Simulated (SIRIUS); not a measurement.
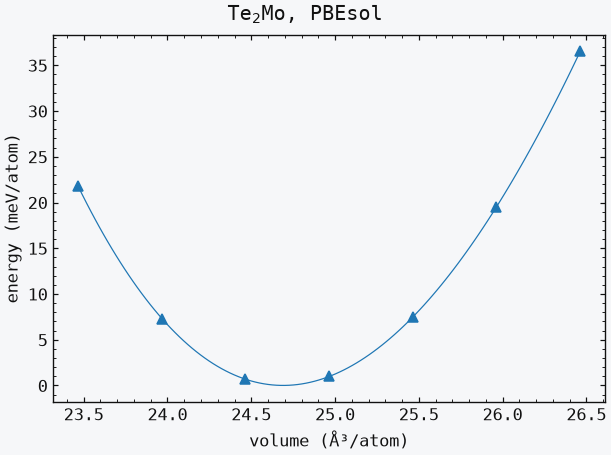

The plot gives the computed energy against volume for Te₂Mo, space group P6_3/mmc (No. 194).

Structure:
```
Te Mo
1.0
     3.51820    0.00000    0.00000
    -1.75910    3.04685    0.00000
     0.00000    0.00000   13.97360
Te Mo
4 2
Direct
  0.66667 0.33333 0.37900
  0.33333 0.66667 0.87900
  0.66667 0.33333 0.12100
  0.33333 0.66667 0.62100
  0.66667 0.33333 0.75000
  0.33333 0.66667 0.25000
```

How it was computed, with SIRIUS 7.12.0: all-electron LAPW DFT, no spin polarisation; energies at scaled volumes of the given cell, shape and fractions fixed, counted from the fit's minimum, third-order Birch-Murnaghan fit. Level: PBEsol.

- k mesh: 9×9×2
- occupations: Fermi–Dirac
- smearing width: 0.05 eV
- potentials: all electron FP LAPW
- program settings: basis apw+lo standard, gk cutoff 3.56 1/bohr, pw cutoff 20 1/bohr

This calculation gives: equilibrium volume 24.69 Å³/atom and bulk modulus 105 GPa.

Now Te is replaced by S on all its sites, which gives MoS₂ in the same structure. What happens?

The equilibrium volume falls from 24.69 to 17.52 Å³/atom (−29 %) and the bulk modulus rises from 105 to 157 GPa (+50 %).

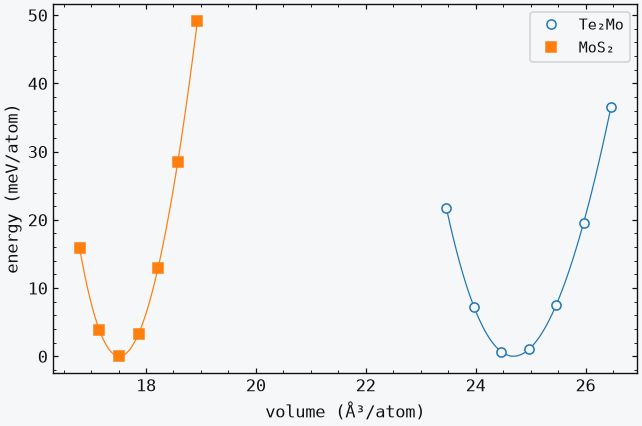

The two results together.

For both, limits of the calculation: shape and atomic fractions are frozen while scaling, which makes layered, chain and framework solids too stiff.

V0 and the bulk modulus come from third-order Birch–Murnaghan fits.

Timing: of two timed runs behind this (PBEsol equation of state; inputs of 6 atoms), the shorter took 43 min of wall time and the longer 51 min, on 2 threads of Arm Neoverse V2 or Intel Xeon at 2.5 GHz (Skylake/Cascade Lake). The hosts were shared with other jobs, which can slow a run.
